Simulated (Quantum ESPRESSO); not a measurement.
# Monolayer T-SnSe2, strain -1 %: surface electronic structure, part 2 of 4

Aim: the bands that angle-resolved photoemission would see on monolayer T-SnSe2, strain -1 %, and the vacuum level. Spin–orbit coupling is left out of the bands unless a step names it.

Quantum ESPRESSO 7.5; DFT, PBEsol, plane waves, ultrasoft GBRV pseudopotentials, scalar-relativistic.

So far: Set-up; Projected DOS and spectra.

### 3. Relaxing the atoms

System of this step: SnSe2. The cell holds 3 atoms: 2 Se and 1 Sn. Cell: a = 3.773 Å, b = 3.773 Å, c = 18.056 Å, α = 90.0°, β = 90.0°, γ = 120.0°. It derives from SnSe2. How the cell was made: sheets cut from a layered crystal; 1 sheet; biaxial strain (%): -1. Regions: L1, 1 atom (1 Se); L2, 1 atom (1 Sn); L3, 1 atom (1 Se). Vacuum lies along c.

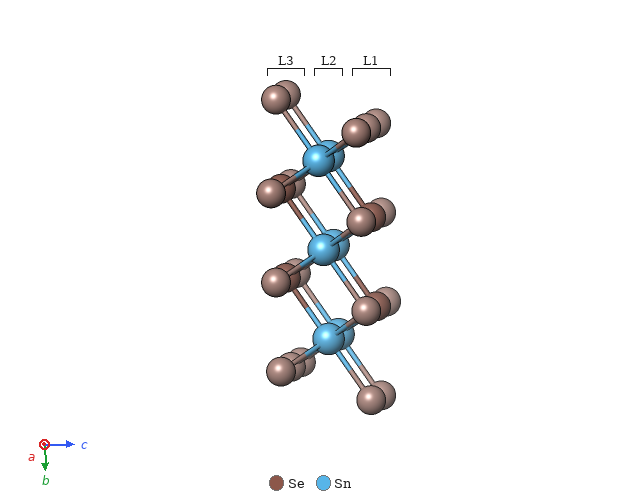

The cell of this step (selenium brown, tin blue). 1×2×1 cells are drawn. Some periodic images of atoms are drawn too.

The cut or typed positions aren't at rest, and spectra shift with geometry, so the relaxation comes first. A dispersion term is on.

relax.in reads:

```
&control
  calculation = 'relax'
  prefix = 'pes'
  outdir = './tmp'
  pseudo_dir = './pp'
  tprnfor = .true.
  nstep = 45
  forc_conv_thr = 0.00117
/
&system
  ibrav = 0
  nat = 3
  ntyp = 2
  ecutwfc = 40.0
  ecutrho = 200.0
  occupations = 'smearing'
  nbnd = 21
  smearing = 'fd'
  degauss = 0.00147
  vdw_corr = 'dft-d3'
  dftd3_version = 4
/
&electrons
  conv_thr = 1.8e-08
  mixing_beta = 0.3
  electron_maxstep = 120
  mixing_mode = 'local-TF'
/
&ions
/
ATOMIC_SPECIES
Se 78.9710 se_pbesol_v1.uspp.F.UPF
Sn 118.7100 sn_pbesol_v1.4.uspp.F.UPF
CELL_PARAMETERS angstrom
 3.772890000 0.000000000 0.000000000
 -1.886445000 3.267418586 0.000000000
 0.000000000 0.000000000 18.055728000
ATOMIC_POSITIONS crystal
Se 0.333333333 0.666666667 0.584619352
Sn 0.000000000 0.000000000 0.500000000
Se 0.666666667 0.333333333 0.415380648
K_POINTS automatic
6 6 1 0 0 0
```

On the command line:

```console
OMP_NUM_THREADS=1 mpirun -n 4 pw.x -nk 4 -in relax.in > relax.out
```

What it wrote:

```text
[banner, memory and clock lines left out]
Program PWSCF v.7.5 starts

          URL

     Message from routine setup:
     using ibrav=0 with symmetry is DISCOURAGED, use correct ibrav instead

     G-vector sticks info

     bravais-lattice index     =            0
     lattice parameter (alat)  =       7.1297  a.u.
     unit-cell volume          =    1502.0712 (a.u.)^3
     number of atoms/cell      =            3
     number of atomic types    =            2
     number of electrons       =        26.00
     number of Kohn-Sham states=           21
     kinetic-energy cutoff     =      40.0000  Ry
     charge density cutoff     =     200.0000  Ry
     scf convergence threshold =      1.8E-08
     mixing beta               =       0.3000
     number of iterations used =            8  local-TF  mixing
     energy convergence thresh.=      1.0E-04
     force convergence thresh. =      1.2E-03
     Exchange-correlation= SLA  PW   PSX  PSC
                           (   1   4  10   8   0   0   0)
     nstep                     =           45

     celldm(1)=   7.129729  celldm(2)=   0.000000  celldm(3)=   0.000000
     celldm(4)=   0.000000  celldm(5)=   0.000000  celldm(6)=   0.000000

     crystal axes: (cart. coord. in units of alat)
               a(1) = (   1.000000   0.000000   0.000000 )
               a(2) = (  -0.500000   0.866025   0.000000 )
               a(3) = (   0.000000   0.000000   4.785649 )

     reciprocal axes: (cart. coord. in units 2 pi/alat)
               b(1) = (  1.000000  0.577350 -0.000000 )
               b(2) = (  0.000000  1.154701  0.000000 )
               b(3) = (  0.000000 -0.000000  0.208958 )

     PseudoPot. # 1 for Se read from file:
     ./pp/se_pbesol_v1.uspp.F.UPF
     Pseudo is Ultrasoft + core correction, Zval =  6.0
     Generated by new atomic code, or converted to UPF format
     Using radial grid of  877 points,  6 beta functions with:
                l(1) =   0
                l(2) =   0
                l(3) =   1
                l(4) =   1
                l(5) =   2
                l(6) =   2
     Q(r) pseudized with  8 coefficients,  rinner =    1.300   1.300   1.300
                                                       1.300   1.300

     PseudoPot. # 2 for Sn read from file:
     ./pp/sn_pbesol_v1.4.uspp.F.UPF
     Pseudo is Ultrasoft + core correction, Zval = 14.0
     Generated by new atomic code, or converted to UPF format
     Using radial grid of  891 points,  6 beta functions with:
                l(1) =   0
                l(2) =   0
                l(3) =   1
                l(4) =   1
                l(5) =   2
                l(6) =   2
     Q(r) pseudized with  8 coefficients,  rinner =    1.350   1.350   1.350
                                                       1.350   1.350

     atomic species   valence    mass     pseudopotential
     Se                6.00    78.97100     Se( 1.00)
     Sn               14.00   118.71000     Sn( 1.00)

     12 Sym. Ops., with inversion, found

   Cartesian axes

     site n.     atom                  positions (alat units)
         1        Se     tau(   1) = (  -0.0000000   0.5773503   2.7977831  )
         2        Sn     tau(   2) = (   0.0000000   0.0000000   2.3928246  )
         3        Se     tau(   3) = (   0.5000000   0.2886751   1.9878661  )

     DFT-D3 Dispersion Correction (3-body terms):
       Reference C6 values for interpolation:

         atom   Coordination number   C6
         Se         0.000           427.35
         Se         0.990           427.57
         Se         1.981           421.05
         Sn         0.000          1255.14
         Sn         0.951          1084.09
         Sn         1.950          1010.83
         Sn         2.926           818.29
         Sn         3.912           672.20

       Values used:

         atom   Coordination number  R0_AB[au]  C6      C8
         Se         3.129            3.332    421.05  29958.36
         Sn         6.630            3.957    672.20  84369.06
         Se         3.129            3.332    421.05  29958.36

         Molecular C6 ( Ry / a.u.^6 ) =      4481.92

     number of k points=     7  Fermi-Dirac smearing, width (Ry)=  0.0015
                       cart. coord. in units 2pi/alat
        k(    1) = (   0.0000000   0.0000000   0.0000000), wk =   0.0555556
        k(    2) = (   0.0000000   0.1924501   0.0000000), wk =   0.3333333
        k(    3) = (   0.0000000   0.3849002   0.0000000), wk =   0.3333333
        k(    4) = (   0.0000000  -0.5773503   0.0000000), wk =   0.1666667
        k(    5) = (   0.1666667   0.2886751   0.0000000), wk =   0.3333333
        k(    6) = (   0.1666667   0.4811252   0.0000000), wk =   0.6666667
        k(    7) = (   0.3333333   0.5773503   0.0000000), wk =   0.1111111

     Dense  grid:    71643 G-vectors     FFT dimensions: (  36,  36, 160)

     Smooth grid:    51335 G-vectors     FFT dimensions: (  30,  30, 144)

     Initial potential from superposition of free atoms

     starting charge      24.9998, renormalised to      26.0000

     negative rho (up, down):  2.189E-04 0.000E+00
     Starting wfcs are   17 randomized atomic wfcs +    4 random wfcs

     per-process dynamical memory:    60.1 Mb

     Self-consistent Calculation

     iteration #  1     ecut=    40.00 Ry     beta= 0.30
     Davidson diagonalization with overlap
     ethr =  1.00E-02,  avg # of iterations =  9.6

     negative rho (up, down):  1.547E-04 0.000E+00

     total energy              =    -245.75051387 Ry
     estimated scf accuracy    <       0.47501470 Ry

     iteration #  2     ecut=    40.00 Ry     beta= 0.30
     Davidson diagonalization with overlap
     ethr =  1.83E-03,  avg # of iterations =  1.3

     negative rho (up, down):  2.832E-04 0.000E+00

     total energy              =    -245.55702536 Ry
     estimated scf accuracy    <       0.30773522 Ry

     iteration #  3     ecut=    40.00 Ry     beta= 0.30
     Davidson diagonalization with overlap
     ethr =  1.18E-03,  avg # of iterations =  2.6

     negative rho (up, down):  2.589E-04 0.000E+00

     total energy              =    -245.62968554 Ry
     estimated scf accuracy    <       0.00784344 Ry

     iteration #  4     ecut=    40.00 Ry     beta= 0.30
     Davidson diagonalization with overlap
     ethr =  3.02E-05,  avg # of iterations =  7.3

     negative rho (up, down):  5.835E-04 0.000E+00

     total energy              =    -245.62885433 Ry
     estimated scf accuracy    <       0.00364018 Ry

     iteration #  5     ecut=    40.00 Ry     beta= 0.30
     Davidson diagonalization with overlap
[...]
k = 0.1667 0.4811 0.0000 (  6418 PWs)   bands (ev):

[...]
k = 0.3333 0.5774 0.0000 (  6453 PWs)   bands (ev):

[...]
5.0809   6.5293   7.1296   7.1296   7.2071

     the Fermi energy is    -1.2502 ev

!    total energy              =    -245.63183755 Ry
[...]
smearing contrib. (-TS)   =      -0.00000000 Ry
     internal energy E=F+TS    =    -245.63183755 Ry

     The total energy is F=E-TS. E is the sum of the following terms:
     one-electron contribution =    -708.29307370 Ry
     hartree contribution      =     361.36706015 Ry
     xc contribution           =    -101.45055984 Ry
     ewald contribution        =     202.79063384 Ry
     DFT-D3 Dispersion         =      -0.04589800 Ry

     convergence has been achieved in   9 iterations

[...]
Forces acting on atoms (cartesian axes, Ry/au):

     atom    1 type  1   force =     0.00000000    0.00000000    0.00447208
     atom    2 type  2   force =     0.00000000   -0.00000000    0.00000000
     atom    3 type  1   force =     0.00000000    0.00000000   -0.00447208

     Total force =     0.006324     Total SCF correction =     0.000024
     Energy error            =      8.0E-04 Ry
     Gradient error          =      4.5E-03 Ry/Bohr

     number of scf cycles    =   4
     number of bfgs steps    =   3

     energy             old  =    -245.6310326456 Ry
     energy             new  =    -245.6318375516 Ry

     CASE: energy            _new < energy            _old

     new trust radius        =       0.0205506425 bohr
     new conv_thr            =       0.0000000007 Ry

ATOMIC_POSITIONS (crystal)
Se               0.3333333330        0.6666666670        0.5881331747
Sn               0.0000000000        0.0000000000        0.5000000000
Se               0.6666666670        0.3333333330        0.4118668253

     XML data file
     NEW-OLD atomic charge density approx. for the potential

[...]
per-process dynamical memory:    64.4 Mb

     Self-consistent Calculation

     iteration #  1     ecut=    40.00 Ry     beta= 0.30
[...]
Threshold (ethr) on eigenvalues was too large:
     Diagonalizing with lowered threshold

     Davidson diagonalization with overlap
     ethr =  5.26E-08,  avg # of iterations =  5.9

[...]
total energy              =    -245.63193416 Ry
     estimated scf accuracy    <       0.00001451 Ry

     iteration #  2     ecut=    40.00 Ry     beta= 0.30
     Davidson diagonalization with overlap
     ethr =  5.58E-08,  avg # of iterations =  1.0

     negative rho (up, down):  3.198E-04 0.000E+00

     total energy              =    -245.63193023 Ry
     estimated scf accuracy    <       0.00000881 Ry

     iteration #  3     ecut=    40.00 Ry     beta= 0.30
     Davidson diagonalization with overlap
     ethr =  3.39E-08,  avg # of iterations =  2.3

     negative rho (up, down):  3.151E-04 0.000E+00

     total energy              =    -245.63193137 Ry
     estimated scf accuracy    <       0.00000025 Ry

     iteration #  4     ecut=    40.00 Ry     beta= 0.30
     Davidson diagonalization with overlap
     ethr =  9.49E-10,  avg # of iterations =  5.9

     negative rho (up, down):  3.142E-04 0.000E+00

     total energy              =    -245.63193146 Ry
     estimated scf accuracy    <       0.00000008 Ry

     iteration #  5     ecut=    40.00 Ry     beta= 0.30
     Davidson diagonalization with overlap
     ethr =  3.26E-10,  avg # of iterations =  2.6

     negative rho (up, down):  3.207E-04 0.000E+00

     total energy              =    -245.63193145 Ry
     estimated scf accuracy    <       0.00000004 Ry

     iteration #  6     ecut=    40.00 Ry     beta= 0.30
     Davidson diagonalization with overlap
     ethr =  1.64E-10,  avg # of iterations =  2.0

     negative rho (up, down):  3.286E-04 0.000E+00

     total energy              =    -245.63193143 Ry
     estimated scf accuracy    <       0.00000002 Ry

     iteration #  7     ecut=    40.00 Ry     beta= 0.30
     Davidson diagonalization with overlap
     ethr =  6.69E-11,  avg # of iterations =  4.3

     negative rho (up, down):  3.354E-04 0.000E+00

     total energy              =    -245.63193143 Ry
     estimated scf accuracy    <          3.2E-09 Ry

     iteration #  8     ecut=    40.00 Ry     beta= 0.30
     Davidson diagonalization with overlap
     ethr =  1.23E-11,  avg # of iterations =  3.4

     negative rho (up, down):  3.406E-04 0.000E+00

     End of self-consistent calculation

          k = 0.0000 0.0000 0.0000 (  6411 PWs)   bands (ev):

[...]
3.0341   3.8366   4.0718   4.8818   6.2247

          k = 0.0000 0.1925 0.0000 (  6387 PWs)   bands (ev):

[...]
3.6068   4.2454   4.4301   5.3812   5.6719

          k = 0.0000 0.3849 0.0000 (  6412 PWs)   bands (ev):

[...]
4.1426   4.5778   5.2586   5.7752   6.3542

          k = 0.0000-0.5774 0.0000 (  6412 PWs)   bands (ev):

   -22.8100 -22.7254 -22.7245 -22.6747 -22.6697 -13.7677 -13.3388  -8.8079
    -6.2751  -4.1113  -3.9238  -2.4656  -1.9880  -0.8867   2.4058   3.6503
     3.8221   4.1712   6.9432   7.0191   7.2625

          k = 0.1667 0.2887 0.0000 (  6403 PWs)   bands (ev):

   -22.7795 -22.7373 -22.7107 -22.6976 -22.6809 -14.6143 -13.4993  -7.8621
    -4.8931  -4.5831  -3.1929  -2.6497  -2.1901   0.6485   3.0766   3.4642
     4.0163   4.9437   5.1238   5.6218   6.0113

          k = 0.1667 0.4811 0.0000 (  6418 PWs)   bands (ev):

   -22.7938 -22.7387 -22.7153 -22.6865 -22.6707 -13.8392 -13.2717  -8.6660
    -5.9097  -4.8231  -4.1961  -2.7766  -2.2589   0.0603   3.2488   3.6706
     4.2228   4.7654   6.2974   6.8208   7.2874

          k = 0.3333 0.5774 0.0000 (  6453 PWs)   bands (ev):

   -22.7681 -22.7681 -22.6979 -22.6979 -22.6731 -13.3566 -13.3566  -8.9198
    -5.4781  -5.4781  -5.1096  -2.5977  -2.5977   0.1819   3.5599   3.5599
     5.0429   6.5667   7.1531   7.1531   7.2214

     the Fermi energy is    -1.2445 ev

!    total energy              =    -245.63193143 Ry
     estimated scf accuracy    <          4.2E-10 Ry
     smearing contrib. (-TS)   =      -0.00000000 Ry
     internal energy E=F+TS    =    -245.63193143 Ry

     The total energy is F=E-TS. E is the sum of the following terms:
     one-electron contribution =    -706.40312421 Ry
     hartree contribution      =     360.43058245 Ry
     xc contribution           =    -101.43845534 Ry
     ewald contribution        =     201.82488638 Ry
     DFT-D3 Dispersion         =      -0.04582070 Ry

     convergence has been achieved in   8 iterations

     negative rho (up, down):  3.406E-04 0.000E+00

     Forces acting on atoms (cartesian axes, Ry/au):

     atom    1 type  1   force =     0.00000000    0.00000000    0.00010259
     atom    2 type  2   force =    -0.00000000    0.00000000    0.00000000
     atom    3 type  1   force =     0.00000000    0.00000000   -0.00010259

     Total force =     0.000145     Total SCF correction =     0.000029
     SCF correction compared to forces is large: reduce conv_thr to get better values
     Energy error            =      9.4E-05 Ry
     Gradient error          =      1.0E-04 Ry/Bohr

     bfgs converged in   5 scf cycles and   4 bfgs steps
     (criteria: energy <  1.0E-04 Ry, force <  1.2E-03 Ry/Bohr)

     End of BFGS Geometry Optimization

     Final energy             =    -245.6319314342 Ry

     File ./tmp/pes.bfgs deleted, as requested
Begin final coordinates

ATOMIC_POSITIONS (crystal)
Se               0.3333333330        0.6666666670        0.5881331747
Sn               0.0000000000        0.0000000000        0.5000000000
Se               0.6666666670        0.3333333330        0.4118668253
End final coordinates

     XML data file, charge density, pseudopotentials, collected wavefunctions

                                        0.00s GPU  (     453 calls)
```

Run time: 55 s. Hardware: 4 MPI ranks of Arm Neoverse V1, shared host; 3.7 min of CPU time.

Step by step:

| step | energy less that of the first step (eV) | largest force (eV/Å) |
| --- | --- | --- |
| 1 | 0.0000 | 0.6811 |
| 2 | -0.0169 | 0.5265 |
| 3 | -0.0306 | 0.3595 |
| 4 | -0.0415 | 0.1150 |
| 5 | -0.0428 | 0.0026 |

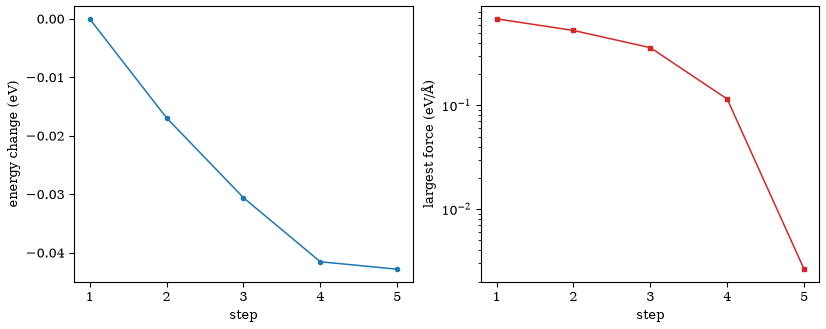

Energy and largest force along the relaxation.

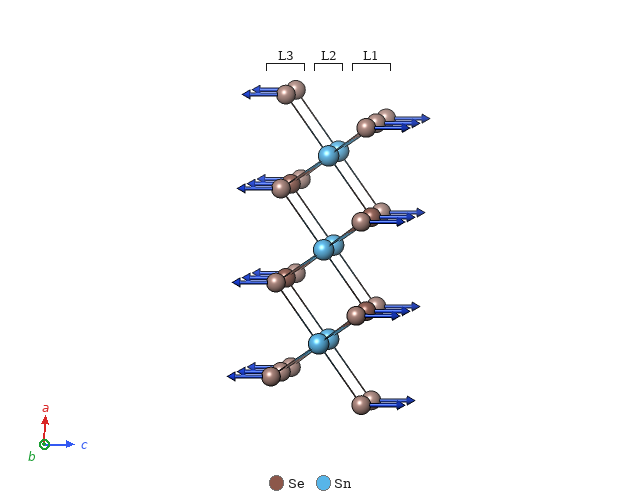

Displacements in the relaxation, exaggerated; the longest in the cell stands for 0.06 Å. 2×1×1 cells are drawn. Some periodic images of atoms are drawn too.

The atoms that moved most (Å):

| atom | dx | dy | dz | length |
| --- | --- | --- | --- | --- |
| Se3 | 0.000 | 0.000 | -0.063 | 0.063 |
| Se1 | 0.000 | 0.000 | 0.063 | 0.063 |

Final coordinates:

```xyz
3
Lattice="3.7729 0.0000 0.0000 -1.8864 3.2674 0.0000 0.0000 0.0000 18.0557" Properties=species:S:1:pos:R:3
Se    0.0000    2.1783   10.6192
Sn    0.0000    0.0000    9.0279
Se    1.8864    1.0891    7.4366
```

Numbers from this step:

- free energy: -3341.9927 eV
- Fermi energy: -1.244 eV
- gap on the k-mesh: 0.7300 eV

The relaxation ends 14 meV an atom lower, with a largest force of 0.0026 eV/Å.

[end of part 2 of 4]

[Logs are printed without paths, hosts, clocks, repeated set-up lines and the standing remarks that a program may print on its own settings, such as how far it seeks lower states.]

[Hosts, paths, dates, database ids (printed as entryN), source tags and the programs' standing remarks are cut or masked in the printed files.]

[Maps of the electrostatic potential energy from the unnamed code leave out the sawtooth potential of an applied field or a dipole correction, so their vacuum need not be flat; work functions include it.]
